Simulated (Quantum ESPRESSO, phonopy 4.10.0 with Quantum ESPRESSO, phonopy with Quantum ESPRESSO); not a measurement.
# RbH (Fm-3m): linear response and finite displacements, part 4 of 4

Aim: phonons of RbH (Fm-3m) by perturbation theory and by displaced supercells.

Quantum ESPRESSO 7.5; DFT LDA, scalar-relativistic, plane waves, PseudoDojo norm-conserving pseudopotentials.

So far. Step 9 (Zone-centre analysis): The rule moves no optical mode by more than 0.1 cm⁻¹. Step 12 (Modes along a direction of q (1 0 0)): The field moves one mode, from 482 to 760 cm⁻¹; the others stay. The relaxed cell has a = 5.786 Å (conventional setting).

The database entry behind the starting cell differs from later determinations by our own check (0.1 to 0.3 % short, probably kX units), so it need not match the best structure at ambient conditions.

**16. Force constants by phonopy**

Forces over shifts give the constants, and symmetry fills in the rest; only wavevectors that fit the supercell are exact.

This step: DFT LDA, scalar-relativistic, plane waves, PseudoDojo norm-conserving pseudopotentials (phonopy 4.10.0 with Quantum ESPRESSO 7.5).

The input, phonons.py:

```python
import numpy as np
from ase.io import read
from phonopy import Phonopy
from phonopy.structure.atoms import PhonopyAtoms

cell = PhonopyAtoms(symbols=['Rb', 'H'],
                    cell=[[-2.89297909, 0.0, 2.89297909], [0.0, 2.89297909, 2.89297909], [-2.89297909, 2.89297909, 0.0]],
                    scaled_positions=[[0.0, 0.0, 0.0], [0.5, 0.5, 0.5]])
ph = Phonopy(cell, supercell_matrix=np.diag([2, 2, 2]), primitive_matrix=np.eye(3))
ph.generate_displacements(distance=0.03)
n = len(ph.supercells_with_displacements)
print('displaced supercells:', n, 'of', len(ph.supercell), 'atoms')
forces = np.array([read(f'disp-{i + 1:03d}.out', format='espresso-out').get_forces() for i in range(n)])
ph.forces = forces - forces.mean(axis=1, keepdims=True)
ph.produce_force_constants()
ph.symmetrize_force_constants()
ph.run_mesh([2, 2, 2], is_gamma_center=True)
m = ph.get_mesh_dict()
for q, w, f in zip(m['qpoints'], m['weights'], m['frequencies']):
    print('q', np.round(q, 4), 'weight', w, 'THz', np.round(f, 3))
ph.run_mesh([15, 15, 15], is_gamma_center=True)
ph.run_thermal_properties(temperatures=[100, 300, 600, 900], cutoff_frequency=0.05)
for t, F, S, C in zip(*ph.thermal_properties.thermal_properties):
    print(f'T {t:.0f} K  F {F:.3f} kJ/mol  S {S:.3f} J/K/mol  Cv {C:.3f} J/K/mol')
```

Command:

```sh
$ python phonons.py
```

The program printed:

```text
<dir> DeprecationWarning: get_mesh_dict() is deprecated. Use the mesh property to access the Mesh result object; its qpoints, weights, frequencies, eigenvectors, and group_velocities attributes replace the dict keys.
  m = ph.get_mesh_dict()
displaced supercells: 2 of 16 atoms
q [0. 0. 0.] weight 1 THz [ 0.     0.     0.    14.467 14.467 14.467]
q [-0.5  0.   0. ] weight 4 THz [ 1.713  1.713  2.863 16.704 16.704 22.771]
q [-0.5 -0.5  0. ] weight 3 THz [ 1.531  1.531  2.762 15.781 15.781 18.274]
T 100 K  F 10.308 kJ/mol  S 28.571 J/K/mol  Cv 23.581 J/K/mol
T 300 K  F 1.012 kJ/mol  S 61.297 J/K/mol  Cv 38.237 J/K/mol
T 600 K  F -22.193 kJ/mol  S 90.902 J/K/mol  Cv 46.102 J/K/mol
T 900 K  F -52.509 kJ/mol  S 110.048 J/K/mol  Cv 48.107 J/K/mol
```

Read from the output:

| Property | Result |
| --- | --- |
| mean frequency | 329.4 cm⁻¹ |
| Debye temperature (second moment) | 792 K |
| logarithmic mean frequency | 191.3 cm⁻¹ |
| highest optical zone-centre mode (no LO-TO term) | 482.6 cm⁻¹ |
| lowest optical zone-centre mode | 482.6 cm⁻¹ |
| lowest mode on the q mesh (acoustic ones at the zone centre apart) | 51.08 cm⁻¹ |
| zero-point energy per atom | 61.26 meV |
| heat capacity at 300 K | 19.00 J/(mol atoms K) |
| vibrational entropy at 300 K | 30.73 J/(mol atoms K) |

No LO-TO term; unit eigenvectors of the mass-weighted matrix. The modes at Γ (shares of kinetic energy by element, %):

```tsv
mode	frequency (cm⁻¹)	symmetry	Rb %	H %
1	0.0	T1u	99	1
2	0.0	T1u	99	1
3	0.0	T1u	99	1
4	482.6	T1u	1	99
5	482.6	T1u	1	99
6	482.6	T1u	1	99
```

Frequencies (cm⁻¹) at each irreducible wavevector; negative means imaginary. Frequencies by wavevector:

```tsv
q (fractions)	star	mode 1	mode 2	mode 3	mode 4	mode 5	mode 6
0 0 0	1	0	0	0	482.6	482.6	482.6
-0.5 0 0	4	57.14	57.14	95.51	557.2	557.2	759.6
-0.5 -0.5 0	3	51.08	51.08	92.14	526.4	526.4	609.5
```

Phonopy, LO-TO term from ph.x's tensors. The phonon branches at the labelled points (cm⁻¹):

```tsv
point	branch 1	branch 2	branch 3	branch 4	branch 5	branch 6
Γ	0	0	0	483	483	760
X	51	51	92	526	526	610
U	56	74	83	534	599	604
jump to K	56	74	83	534	599	604
Γ	0	0	0	483	483	760
L	57	57	96	557	557	760
W	68	75	75	565	586	586
X	51	51	92	526	526	610
```

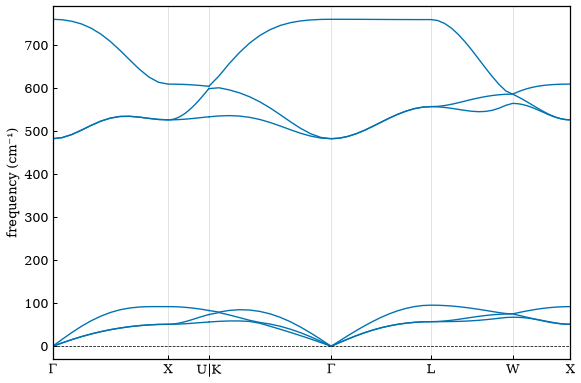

Phonon branches along the path.

The phonon density of states has structure finer than the step of the table below, so its rows give means over 50 cm⁻¹, whole bins alone (the curve runs from -10 to 793 cm⁻¹). Peaks (cm⁻¹: height): H 540.5: 0.0492; Rb 55.7: 0.0786, 86.0: 0.0510.

Phonopy on the run's constants, 17x17x17 mesh, Gaussian sigma 5.7 cm-1. Table of phonon density of states by wavenumber; means over each step; values in 1/cm⁻¹/cell:

```tsv
wavenumber (cm⁻¹)	H	Rb
50	1.3e-4	0.0409
100	2.0e-5	0.0180
150	0	0
200	0	0
250	0	0
300	0	0
350	0	0
400	0	0
450	6.1e-6	0
500	0.00480	2.7e-5
550	0.0302	8.0e-5
600	0.00761	1.0e-5
650	0.00513	0
700	0.00613	7.3e-6
750	0.00593	2.4e-5
```

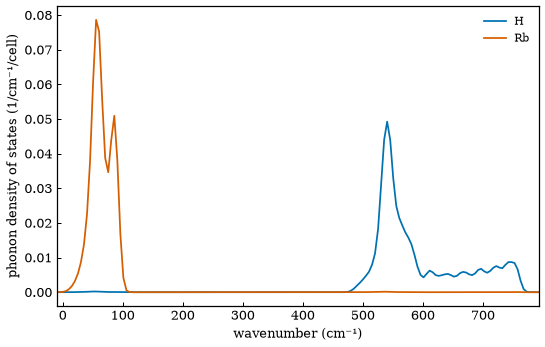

Phonon density of states against wavenumber.

Harmonic thermodynamic functions per atom, summed over the density of states scaled to three modes an atom; melting is ignored. Thermodynamic functions:

```tsv
T (K)	F_vib (meV/atom)	S (J/mol-atom/K)	C_V (J/mol-atom/K)
0	61.26	0	0
50	59.95	7.029	9.368
100	54.23	14.45	11.79
200	34.13	23.72	15.6
300	5.78	30.73	19
400	-29.16	36.51	21.05
500	-69.57	41.34	22.25
600	-114.6	45.47	22.99
700	-163.6	49.05	23.47
800	-216.1	52.21	23.79
900	-271.7	55.03	24.02
1000	-330.1	57.57	24.19
```

The path and the densities of states were interpolated afterwards from the same force constants, with ph.x's ε∞ and Born charges for the LO-TO term.

**17. Side by side: QE ph.x and QE displaced cells**

Worked out from the results:

- root-mean-square difference: 0.09 cm⁻¹
- largest difference: 0.14 cm⁻¹
- root-mean-square difference on the path: 0.1 cm⁻¹
- largest difference on the path: 0.2 cm⁻¹

The 12 of 15 modes that differ most. Frequencies side by side:

```tsv
q (reciprocal lattice)	mode	QE ph.x (cm⁻¹)	QE displaced cells (cm⁻¹)
0 0 0	4	482.4	482.6
0 0 0	5	482.4	482.6
0 0 0	6	482.4	482.6
0 0 -0.5	4	557.1	557.2
0 0 -0.5	5	557.1	557.2
0 0 -0.5	6	759.5	759.6
0 -0.5 -0.5	1	51.11	51.08
0 -0.5 -0.5	2	51.11	51.08
0 -0.5 -0.5	3	92.28	92.14
0 -0.5 -0.5	4	526.3	526.4
0 -0.5 -0.5	5	526.3	526.4
0 -0.5 -0.5	6	609.5	609.5
```

The two runs side by side. Further quantities:

```tsv
quantity	QE ph.x	QE displaced cells
CPU time (s, shared host)	1100	1100
```

The interpolated bands of the two lie on top of each other.

At the solved wavevectors the largest difference (acoustic modes at Γ apart) is 0.02 % of the highest mode.

**18. Outcome**

```
space group after relaxation                                       : Fm-3m
volume per atom                                                    : 24.2 Å³
gap on the k-mesh                                                  : 2.43 eV
highest optical zone-centre mode (no LO-TO term)                   : 482.4 cm⁻¹
highest mode moved by the LO-TO term                               : 760.2 cm⁻¹
mean high-frequency dielectric constant                            : 3.16
largest Born charge in size (third of the trace)                   : 1.03 e
mean static dielectric constant                                    : 7.84
q mesh                                                             : 2×2×2
lowest mode on the q mesh (acoustic ones at the zone centre apart) : 51.1 cm⁻¹
zero-point energy per atom                                         : 61.3 meV
heat capacity at 300 K                                             : 19.0 J/(mol atoms K)
vibrational entropy at 300 K                                       : 30.6 J/(mol atoms K)
imaginary modes on the q mesh                                      : none
```

**Reading.** QE ph.x and QE displaced cells agree to 0.14 cm⁻¹ (0.02 % of the highest mode compared) on all solved modes but the acoustic ones at Γ, without the LO-TO term. RbH (Fm-3m) is dynamically stable on the 2×2×2 mesh; its spectrum reaches 760 cm⁻¹. At the LDA level the optical modes of RbH (Fm-3m) at the zone centre (no LO-TO term) lie at 482 cm⁻¹. Along the directions run, the highest mode that the macroscopic field moves lies at 760 cm⁻¹. Lattice motion raises the mean dielectric constant from 3.157 to 7.838. The Lyddane-Sachs-Teller relation holds: (ωLO/ωTO)² is 2.48 and ε₀/ε∞ is 2.48. These are harmonic frequencies at zero temperature: anharmonic shifts and linewidths and thermal expansion are left out. The q mesh stands for a supercell only 8.2 Å across, so branches between the solved wavevectors are rough.

Measured cost of this study's runs, whether or not they are used above (LDA, RbH, cutoff 74 Ry), on shared hosts:

| program | run | atoms | k-mesh | q-mesh | supercell | hardware | runs | wall time |
| --- | --- | --- | --- | --- | --- | --- | --- | --- |
| Quantum ESPRESSO's pw.x | SCF | 2 | 6×6×6 | – | – | 2 MPI ranks of Arm Neoverse N1 | 2 | 9 to 11 s each |
| Quantum ESPRESSO's pw.x | cell relaxation | 2 | 6×6×6 | – | – | 2 MPI ranks of Arm Neoverse N1 | 1 | 79 s |
| Quantum ESPRESSO's ph.x | phonons by linear response | 2 | 6×6×6 | 2×2×2 | – | 2 MPI ranks of Arm Neoverse N1 | 1 | 9.3 min |
| Quantum ESPRESSO's q2r.x | real-space force constants | 2 | 6×6×6 | 2×2×2 | – | 1 thread of Arm Neoverse N1 | 1 | 0.57 s |
| Quantum ESPRESSO's matdyn.x | phonon dispersion | 2 | 6×6×6 | 2×2×2 | – | 1 thread of Arm Neoverse N1 | 2 | 0.56 to 0.58 s each |
| Quantum ESPRESSO's matdyn.x | phonon density of states | 2 | 6×6×6 | 2×2×2 | – | 1 thread of Arm Neoverse N1 | 1 | 7.3 s |
| Quantum ESPRESSO's dynmat.x | zone-centre modes, IR and Raman | 2 | 6×6×6 | – | – | 1 thread of Arm Neoverse N1 | 3 | 0.51 to 0.52 s each |
| Quantum ESPRESSO's pw.x | SCF | 16 in the unit cell | 3×3×3 | – | 2×2×2 | 1 thread of Arm Neoverse N1 | 2 | 10 min each |

Each time is that of one step. Some steps read the files of earlier runs, which need not all be listed here.

[Host names and launcher messages were left out of these logs when they were recorded.]

[Logs are printed without paths, hosts, clocks, repeated set-up lines and the standing remarks that a program may print on its own settings, such as how far it seeks lower states.]

[Hosts, paths, dates, database ids (printed as entryN), source tags and the programs' standing remarks are cut or masked in the printed files.]
